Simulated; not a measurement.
## A ladder of settings on KSrCO3F(011) slab (56 atoms)

Aim: see how far forces, energy and gap of KSrCO3F(011) slab (56 atoms) move when the settings change, and what each change costs. A setting counts as converged where the r.m.s. difference of forces stays under 1 % of the r.m.s. force.

Calculated with an electronic-structure code; Kohn-Sham DFT, PBE, PAW (set soft_2), plane waves.

### Step 1. Set-up

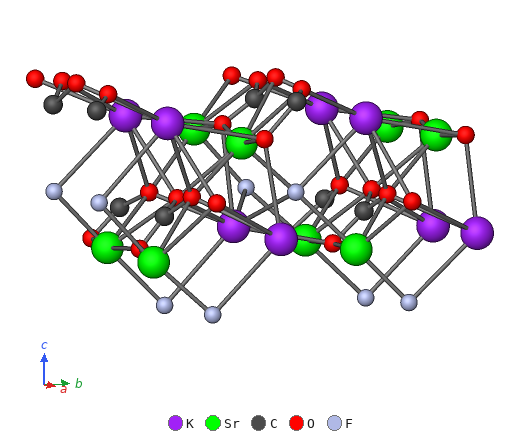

The cell as given, from the side, with the c axis up (potassium purple, strontium green, carbon dark grey, oxygen red, fluorine light blue).

The cell holds 56 atoms: 8 K, 8 Sr, 8 C, 24 O and 8 F. Its edges and angles: a = 10.520 Å, b = 14.102 Å, c = 20.457 Å, α = 90.0°, β = 90.0°, γ = 111.9°. It derives from KSrCO3F (P-6m2, COD entry). P-6m2 (COD entry) KSrCO3F (cell 5.26, 5.26, 4.696, 90, 90, 120), (011) slab of 2 repeat layers, 2 x 2 surface cells, 14 Å of vacuum; atoms within 1.96 Å of the bottom held; every coordinate displaced by a Gaussian of 0.07 Å. Vacuum lies along c.

What the set-up can't give: Beside vacuum, support functions can miss their usual error bounds without a warning.

### Step 2. Plane-wave single point

The first run fixes the reference, at a cutoff of 420 eV.

File input.yaml:

```yaml
crystal:
  lattice:
    - [10.5196, 0.0, 0.0]
    - [-5.2598, 13.084, 0.0]
    - [0.0, 0.0, 20.45744]
  atoms:
    - { symbol: K, position: [0.40658, 0.48532, 0.45171] }
    - { symbol: Sr, position: [0.26099, 0.199, 0.42357] }
    - { symbol: C, position: [0.05107, 0.27806, 0.47417] }
    - { symbol: O, position: [0.18799, 0.32177, 0.49789] }
    - { symbol: O, position: [0.46449, 0.32912, 0.49561] }
    - { symbol: O, position: [0.02102, 0.21387, 0.43136] }
    - { symbol: F, position: [0.32864, 0.3283, 0.34141] }
    - { symbol: K, position: [0.28364, 0.23942, 0.60968] }
    - { symbol: Sr, position: [0.15027, 0.44428, 0.5837] }
    - { symbol: C, position: [0.4169, 0.02519, 0.6322] }
    - { symbol: O, position: [0.05127, 0.06418, 0.65956] }
    - { symbol: O, position: [0.33323, 0.06796, 0.66278] }
    - { symbol: O, position: [0.39427, 0.45971, 0.59586] }
    - { symbol: F, position: [0.21264, 0.07473, 0.50416] }
    - { symbol: K, position: [0.40865, 0.99083, 0.44322] }
    - { symbol: Sr, position: [0.27755, 0.6972, 0.42524] }
    - { symbol: C, position: [0.06831, 0.7942, 0.4766] }
    - { symbol: O, position: [0.16694, 0.80978, 0.49823] }
    - { symbol: O, position: [0.47068, 0.82092, 0.49919] }
    - { symbol: O, position: [0.02019, 0.71187, 0.4284] }
    - { symbol: F, position: [0.34264, 0.83519, 0.34299] }
    - { symbol: K, position: [0.28173, 0.73787, 0.61053] }
    - { symbol: Sr, position: [0.12717, 0.93973, 0.57771] }
    - { symbol: C, position: [0.43233, 0.53266, 0.63168] }
    - { symbol: O, position: [0.04774, 0.56372, 0.65455] }
    - { symbol: O, position: [0.3491, 0.5599, 0.65489] }
    - { symbol: O, position: [0.3969, 0.96, 0.59255] }
    - { symbol: F, position: [0.19934, 0.56475, 0.50015] }
    - { symbol: K, position: [0.90922, 0.48998, 0.44481] }
    - { symbol: Sr, position: [0.75432, 0.20226, 0.41435] }
    - { symbol: C, position: [0.54185, 0.27877, 0.47279] }
    - { symbol: O, position: [0.6709, 0.31855, 0.50222] }
    - { symbol: O, position: [0.96659, 0.31363, 0.50016] }
    - { symbol: O, position: [0.52008, 0.22123, 0.42745] }
    - { symbol: F, position: [0.83409, 0.33363, 0.33961] }
    - { symbol: K, position: [0.78018, 0.23169, 0.61017] }
    - { symbol: Sr, position: [0.64407, 0.45084, 0.57496] }
    - { symbol: C, position: [0.91134, 0.02159, 0.63505] }
    - { symbol: O, position: [0.55122, 0.05296, 0.66471] }
    - { symbol: O, position: [0.84624, 0.06562, 0.65593] }
    - { symbol: O, position: [0.88561, 0.45309, 0.58626] }
    - { symbol: F, position: [0.69577, 0.07754, 0.49913] }
    - { symbol: K, position: [0.91027, 0.9869, 0.44428] }
    - { symbol: Sr, position: [0.77727, 0.71077, 0.42324] }
    - { symbol: C, position: [0.56368, 0.77984, 0.47146] }
    - { symbol: O, position: [0.67079, 0.81464, 0.49697] }
    - { symbol: O, position: [0.96788, 0.80887, 0.49373] }
    - { symbol: O, position: [0.52733, 0.70921, 0.42624] }
    - { symbol: F, position: [0.84382, 0.82918, 0.34787] }
    - { symbol: K, position: [0.78669, 0.73353, 0.60834] }
    - { symbol: Sr, position: [0.63821, 0.94594, 0.57713] }
    - { symbol: C, position: [0.92633, 0.52531, 0.63887] }
    - { symbol: O, position: [0.5511, 0.5585, 0.66371] }
    - { symbol: O, position: [0.82534, 0.56129, 0.65312] }
    - { symbol: O, position: [0.89394, 0.96135, 0.58276] }
    - { symbol: F, position: [0.69423, 0.57651, 0.50489] }
kpoints:
  mp_grid: { grid: [2, 1, 1] }
hamiltonian:
  xc: pbe
scf:
  occupations: { method: fermi_dirac, width: 0.05 }
output:
  forces: true
  populations: true
  dos:
    method: { smearing: { sigma: 0.1 } }
    de: 0.1
    projected: { site_lists: { C: [C], F: [F], K: [K], O: [O], Sr: [Sr] } }
  eigenvalues: true
  write_density: true
  write_potential: true
  volumetric_format: npy
  elf: true
```

Run with:

```sh
dft run input.yaml --threads 8 --pin off --max-ram 15872MiB --backend cpu --events-out ev --progress --plain --runs-dir out
```

Numbers of over 12 decimals in the logs are rounded to 6 here.

Log:

```text
Engine: dft, aarch64-unknown-linux-gnu
Pseudopotentials: kind: paw
Pseudopotential: K, paw, valence charge 9, recommended cutoff 420 eV (normal), K.paw
Pseudopotential: Sr, paw, valence charge 10, recommended cutoff 420 eV (normal), Sr.paw
Pseudopotential: C, paw, valence charge 4, recommended cutoff 420 eV (normal), C.paw
Pseudopotential: O, paw, valence charge 6, recommended cutoff 420 eV (normal), O.paw
Pseudopotential: F, paw, valence charge 7, recommended cutoff 420 eV (normal), F.paw
Functional definition: PBE
  parameter kappa = 0.804
  parameter beta = 0.066725
  exchange = pbe_x(kappa = kappa, mu = beta*pi^2/3)
  correlation = pbe_c(beta = beta)
Crystal: 56 atoms, lattice volume = 2815.730 Å³
Basis set: ecut = 420 eV, 55111 PW (Γ), exchange–correlation on 144×192×288 points (8 copies of the dense FFT grid, shifted against one another)
Bands: 248, of which v1, the nominal top of the filled ones, is band 192 counted from 1 (191 counted from 0)
Symmetry: 1 space group operations
Space group: P1 (ITA 1), of the structure as read, at distance tolerance 1.4e-4 Å
k-points: 2
Non-local potential: K, projectors of the file, l = 0: 3, l = 1: 2, l = 2: 2
Non-local potential: Sr, projectors of the file, l = 0: 3, l = 1: 2, l = 2: 2
Non-local potential: C, projectors of the file, l = 0: 2, l = 1: 2, l = 2: 1
Non-local potential: O, projectors of the file, l = 0: 2, l = 1: 2, l = 2: 1
Non-local potential: F, projectors of the file, l = 0: 2, l = 1: 2, l = 2: 1
PAW form: soft (Blöchl's): semilocal exchange-correlation on the pseudo side does not see the compensation charge
PAW one-centre angular grid: K, 110 points (default); XC on 64 Gauss nodes
PAW one-centre angular grid: Sr, 110 points (default); XC on 64 Gauss nodes
PAW one-centre angular grid: C, 110 points (default); XC on 64 Gauss nodes
PAW one-centre angular grid: O, 110 points (default); XC on 64 Gauss nodes
PAW one-centre angular grid: F, 110 points (default); XC on 64 Gauss nodes
Initial density: superposition of atomic densities (neutral atoms: chi_scale 0, normalization atom), corrected by the library's trained network
Initial wavefunctions: pseudopotential atomic-orbital guess
Functional: x = pbe(κ = 0.804, μ = 0.219515), c = pbe(β = 0.066725)
SCF iter   1: F=—  HF=-62780.951265 eV  |F-HF|=—  |Δ(HF+E_count)|=         —  Δρ=2.84e-3  dr2=3.03e-1  ethr=1.77e-3  ⟨swp⟩=9.5  Hψ=2805  notcnv=0  defer=76
preconditioner: auto → Resta (q_TF=auto, 1.957 Å⁻¹)  ε∞=1.8  [insulator: Δε(μ)=2.046 eV  Ē_g=14.077 eV  σ=0.050 eV  W_gap=1.00  n_scr=366 (ndim 8)  ℏωp=12.6 eV  f_vac=0.655  D(μ)=0.00/eV (n_scr^D=0)  ε∞_Penn≈1.8  vacuum switching on, ρ_ref=1.4e-2 e/Å³]
SCF iter   2: F=—  HF=-62780.921343 eV  |F-HF|=—  |Δ(HF+E_count)|=   2.99e-2  Δρ=2.15e-3  dr2=9.01e-2  ethr=7.89e-5  ⟨swp⟩=3.0  Hψ=910  notcnv=0  defer=101
SCF iter   3: F=—  HF=-62780.914593 eV  |F-HF|=—  |Δ(HF+E_count)|=   6.75e-3  Δρ=8.44e-4  dr2=2.24e-2  ethr=2.35e-5  ⟨swp⟩=3.0  Hψ=757  notcnv=0  defer=101
SCF iter   4: F=—  HF=-62780.915768 eV  |F-HF|=—  |Δ(HF+E_count)|=   1.18e-3  Δρ=4.13e-4  dr2=4.84e-3  ethr=5.84e-6  ⟨swp⟩=2.5  Hψ=723  notcnv=0  defer=101
SCF iter   5: F=—  HF=-62780.916309 eV  |F-HF|=—  |Δ(HF+E_count)|=   5.41e-4  Δρ=1.21e-4  dr2=3.97e-4  ethr=1.26e-6  ⟨swp⟩=2.5  Hψ=923  notcnv=0  defer=99
SCF iter   6: F=—  HF=-62780.916460 eV  |F-HF|=—  |Δ(HF+E_count)|=   1.51e-4  Δρ=4.65e-5  dr2=4.20e-5  ethr=1.03e-7  ⟨swp⟩=3.0  Hψ=715  notcnv=0  defer=99
SCF iter   7: F=—  HF=-62780.918292 eV  |F-HF|=—  |Δ(HF+E_count)|=   1.83e-3  Δρ=2.30e-5  dr2=1.08e-5  ethr=1.09e-8  ⟨swp⟩=2.0  Hψ=814  notcnv=0  defer=99
SCF iter   8: F=—  HF=-62780.918294 eV  |F-HF|=—  |Δ(HF+E_count)|=   1.34e-6  Δρ=5.96e-6  dr2=6.56e-7  ethr=2.82e-9  ⟨swp⟩=2.0  Hψ=733  notcnv=0  defer=99
SCF iter   9: F=—  HF=-62780.918294 eV  |F-HF|=—  |Δ(HF+E_count)|=   4.11e-7  Δρ=2.63e-6  dr2=1.39e-7  ethr=1.71e-10  ⟨swp⟩=2.0  Hψ=733  notcnv=0  defer=99
SCF iter  10: F=-62780.918294 eV  HF=-62780.918294 eV  |F-HF|=1.85e-8  |Δ(HF+E_count)|=   5.68e-8  Δρ=1.03e-6  dr2=1.61e-8  ethr=2.60e-11  ⟨swp⟩=29.0  Hψ=5508  notcnv=0
SCF 1 converged in 10 iterations: F = -62780.918294 eV  dr2 = 1.61e-8
  greatest PAW one-centre occupation: 0.987 electrons in one spin orbital (limit 2), on the K atom at site 0 (counted from 0), in its partial waves of l = 0
WARN: The output density's exchange-correlation potential varies sharply where the density is thin. Do not read a vacuum level from v_tot or v_xc, or from such a field of the output density. On a cell that repeats whose density bears no net charge and no dipole along the vacuum's axis use v_es (v_loc + v_h of the components); [...]
SCF converged after 10 iterations
Free energy (F): -62780.918294 eV
Harris-Foulkes:  -62780.918294 eV  (|F-HF|=1.85e-8)
Internal energy: -62780.918294 eV  (E = F + TS)
E sigma→0 (E₀):  -62780.918294 eV
Entropy (-TS):   -0.000000 eV (-0.000 meV/atom)
Fermi energy:    -0.740628 eV
--- Per-component energies (eV) ---
  E_band       = -5365.332171
  E_kinetic    = 10601.342712
  E_local      = -178468.875018  (includes V_loc(G=0)·N_el)
  E_nonlocal   = 3682.183516
  E_hartree    = 83497.838005
  E_xc         = -5266.698354
  E_vxc        = -6173.880473  (∫ρ·V_xc dr)
  E_paw        = -34009.324814  (= ΣΔE_a)
  E_vpaw       = -2001.851895  (= ΣTr[D̂ρ^β])
  E_aug_tail   = 0.076050  (compensation charges beyond the density's cutoff)
  E_ewald      = 57182.539611
  E_smearing   = -0.000000  (= −TS)
  E_closure    = 0.000000  (closes the sum)
  Σ components = -62780.918294   (vs F -62780.918294, Δ=0.00e0)
--- Forces (eV/Å), atoms counted from 1 ---
  atom   1  K      0.04933996    -0.39119160    -0.23537542
  atom   2  Sr    -0.29681646     2.43612333    -1.18782705
  atom   3  C      1.88300635     4.36380966     3.90879024
  atom   4  O     -2.18109253    -1.74628396    -1.01430748
  atom   5  O      0.46147222    -2.56515503    -1.24588180
  atom   6  O      0.19057261    -3.47432138    -2.81734450
  atom   7  F     -0.00793347    -0.51620885     1.15685019
  atom   8  K      0.07865485    -0.60703874     0.39873412
  atom   9  Sr    -0.81919492     0.34271426     0.37843508
  atom  10  C      1.86983320     7.81646408    10.91403367
  atom  11  O     -1.42707728    -2.89601708    -2.21349701
  atom  12  O      2.39007393    -2.35815843    -3.91351381
  atom  13  O      1.07168767    -6.41045160    -6.74441819
  atom  14  F      0.06173482    -0.56734352    -0.29694635
[...]
atom  55  O     -1.01819241    -1.18576625     0.24855451
  atom  56  F     -0.12084101     0.86035719    -1.04037689
  max |Σ_I F_I| component: 2.64e-4 eV/Å
--- Band table (eV) ---
  k-point 0: bands = ["-36.7513", "-36.7378", "-36.4743", "-36.4723", [... 232 levels ...], "3.9031", "3.9621", "3.9992", "4.0332", "4.0823", "4.1200", "4.1660", "4.2039", "4.2862", "4.3131", "4.3545", "4.4155"]
  k-point 1: bands = ["-36.7513", "-36.7378", "-36.4743", "-36.4723", [... 232 levels ...], "3.9070", "3.9469", "4.0214", "4.0377", "4.0852", "4.1335", "4.1662", "4.1829", "4.1862", "4.2362", "4.2775", "4.3565"]
--- Löwdin populations: 56 sites ---
  site symbol       q [e]
     0      K      8.1627
     1     Sr      8.1843
     2      C      3.3330
[...]
55      F      7.7855
  spilling = 0.010659 (of n_electrons = 384.000000)
```

Run time: 28 s. Hardware: 8 threads of Arm Neoverse V2, shared host; peak memory 6.3 GiB.

The program notes that the exchange-correlation potential is rough where the density is thin.

Numbers from this run:

| Quantity | Value |
| --- | --- |
| free energy | -62780.9183 eV |
| free energy per atom | -1121.0878 eV/atom |
| SCF cycles | 10 |
| r.m.s. force component | 3.663 eV/Å |
| longest force | 21.91 eV/Å |
| Fermi energy | -0.7406 eV |
| gap (highest filled to lowest empty level) | 1.556 eV |
| potential in mid-vacuum, over the Fermi level | 4.455 eV |
| potential 4.5 Å over the upper face | 4.474 eV |
| potential 4.5 Å under the lower face | 4.436 eV |
| spilling of the projection | 0.01066 |

The r.m.s. force component of 3.7 eV/Å sets the scale for the differences below.

### Step 3. Functional BLYP

BLYP pairs Becke exchange with LYP correlation, a common choice for molecules and liquids; it tends to underbind solids.

This step: Kohn-Sham DFT, BLYP, PAW (set soft_2), plane waves.

Changes to input.yaml since step 2:

```diff
@@ -10,3 +10,3 @@
 hamiltonian:
-  xc: pbe
+  xc: blyp
 scf:
@@ -21,5 +21 @@
   eigenvalues: true
-  write_density: true
-  write_potential: true
-  volumetric_format: npy
-  elf: true
```

Log:

```text
[...]
Crystal: 56 atoms, lattice volume = 2815.730 Å³
Basis set: ecut = 420 eV, 55111 PW (Γ), exchange–correlation on 144×192×288 points (8 copies of the dense FFT grid, shifted against one another)
Bands: 248, of which v1, the nominal top of the filled ones, is band 192 counted from 1 (191 counted from 0)
Symmetry: 1 space group operations
[...]
k-points: 2
[...]
SCF iter   1: F=—  HF=-63002.453900 eV  |F-HF|=—  |Δ(HF+E_count)|=         —  Δρ=7.17e-3  dr2=1.02e0  ethr=1.77e-3  ⟨swp⟩=10.0  Hψ=2898  notcnv=0  defer=64
[...]
SCF iter   9: F=—  HF=-63002.202339 eV  |F-HF|=—  |Δ(HF+E_count)|=   5.06e-7  Δρ=3.37e-6  dr2=2.06e-7  ethr=3.85e-10  ⟨swp⟩=2.0  Hψ=747  notcnv=0  defer=99
SCF iter  10: F=-63002.202340 eV  HF=-63002.202340 eV  |F-HF|=3.64e-10  |Δ(HF+E_count)|=   1.01e-7  Δρ=1.20e-6  dr2=2.81e-8  ethr=2.60e-11  ⟨swp⟩=27.0  Hψ=3943  notcnv=0
SCF 1 converged in 10 iterations: F = -63002.202340 eV  dr2 = 2.81e-8
[...]
SCF converged after 10 iterations
Free energy (F): -63002.202340 eV
[...]
Internal energy: -63002.202339 eV  (E = F + TS)
E sigma→0 (E₀):  -63002.202339 eV
Entropy (-TS):   -0.000001 eV (-0.000 meV/atom)
Fermi energy:    -0.610665 eV
[...]
Σ components = -63002.202340   (vs F -63002.202340, Δ=0.00e0)
--- Forces (eV/Å), atoms counted from 1 ---
  atom   1  K      0.04942526    -0.36172570    -0.28003356
  atom   2  Sr    -0.30214942     2.34284225    -1.30160756
  atom   3  C      1.79567734     4.28457204     3.81561312
  atom   4  O     -2.01324454    -1.67993954    -0.94691722
[...]
atom  56  F     -0.13099028     0.92386480    -1.10617169
  max |Σ_I F_I| component: 1.78e-4 eV/Å
--- Band table (eV) ---
[...]
--- Löwdin populations: 56 sites ---
  site symbol       q [e]
     0      K      8.1633
     1     Sr      8.1847
     2      C      3.3173
[...]
55      F      7.7873
  spilling = 0.010567 (of n_electrons = 384.000000)
```

It took 26 s on 8 threads; peak memory 6.3 GiB; 3.4 min of CPU time.

Forces differ from the reference by 98 meV/Å r.m.s., 2.7 % of their size; the gap by -0.023 eV.

### Step 4. R2SCAN+rVV10 (500 eV)

The model changes to r2SCAN+rVV10: the semilocal functional is swapped along with the treatment of dispersion, so the differences belong to both. Besides, the cutoff goes from 420 to 500 eV.

This step: Kohn-Sham DFT, r2SCAN+rVV10, PAW (set soft_2), plane waves.

Changes to input.yaml since step 3:

```diff
@@ -10,3 +10,4 @@
 hamiltonian:
-  xc: blyp
+  xc: r2scan
+  dispersion: rvv10
 scf:
```

Log:

```text
[...]
Crystal: 56 atoms, lattice volume = 2815.730 Å³
Basis set: ecut = 500 eV, 71559 PW (Γ), exchange–correlation on 360×480×720 points (64 copies of the dense FFT grid, shifted against one another)
Bands: 248, of which v1, the nominal top of the filled ones, is band 192 counted from 1 (191 counted from 0)
Symmetry: 1 space group operations
[...]
k-points: 2
[... 6 lines on functional and potentials left out ...]
rVV10 density: all electrons in the spheres
[...]
SCF iter   1: F=—  HF=-62921.989502 eV  |F-HF|=—  |Δ(HF+E_count)|=         —  Δρ=5.88e-3  dr2=1.10e0  dr2_τ=4.82e0  ethr=1.77e-3  ⟨swp⟩=10.0  Hψ=2885  notcnv=0  defer=77
[...]
SCF iter   9: F=—  HF=-62922.902046 eV  |F-HF|=—  |Δ(HF+E_count)|=   1.45e-6  Δρ=3.52e-6  dr2=2.55e-7  dr2_τ=4.62e-8  ethr=3.47e-10  ⟨swp⟩=3.0  Hψ=755  notcnv=0  defer=100
SCF iter  10: F=-62922.902046 eV  HF=-62922.902046 eV  |F-HF|=1.48e-8  |Δ(HF+E_count)|=   2.21e-7  Δρ=9.98e-7  dr2=1.99e-8  dr2_τ=4.18e-9  ethr=2.60e-11  ⟨swp⟩=24.5  Hψ=3653  notcnv=0
SCF 1 converged in 10 iterations: F = -62922.902046 eV  dr2 = 1.99e-8
[...]
SCF converged after 10 iterations
Free energy (F): -62922.902046 eV
[...]
Internal energy: -62922.902046 eV  (E = F + TS)
E sigma→0 (E₀):  -62922.902046 eV
Fermi energy:    -0.776010 eV
[...]
Σ components = -62922.902046   (vs F -62922.902046, Δ=0.00e0)
--- Forces (eV/Å), atoms counted from 1 ---
  atom   1  K      0.04727608    -0.43106169    -0.13838385
  atom   2  Sr    -0.29573113     2.55484645    -1.11320422
  atom   3  C      1.82918697     4.35509509     3.86426540
  atom   4  O     -2.48628175    -1.90699402    -1.15304114
[...]
atom  56  F     -0.13103290     0.91597181    -1.04787981
  max |Σ_I F_I| component: 1.00e-4 eV/Å
--- Band table (eV) ---
[...]
--- Löwdin populations: 56 sites ---
  site symbol       q [e]
     0      K      8.1537
     1     Sr      8.1704
     2      C      3.2894
[...]
55      F      7.7997
  spilling = 0.010155 (of n_electrons = 384.000000)
```

The job ended after 2.1 min (8 threads; peak memory 14 GiB; 17 min of CPU time).

Keys that differ from the reference: hamiltonian.dispersion = "rvv10" and hamiltonian.xc = "r2scan".

Forces differ from the reference by 201 meV/Å r.m.s., 5.5 % of their size; the gap by +0.52 eV. It took 2.1 min and 10 cycles; the reference's time can't be set against it, since the two runs asked for unlike analyses.

(Part 1 of 4 ends here.)

[Logs are printed without paths, hosts, clocks, repeated set-up lines and the standing remarks that a program may print on its own settings, such as how far it seeks lower states.]

[Hosts, paths, dates, database ids (printed as entryN), source tags and the programs' standing remarks are cut or masked in the printed files.]
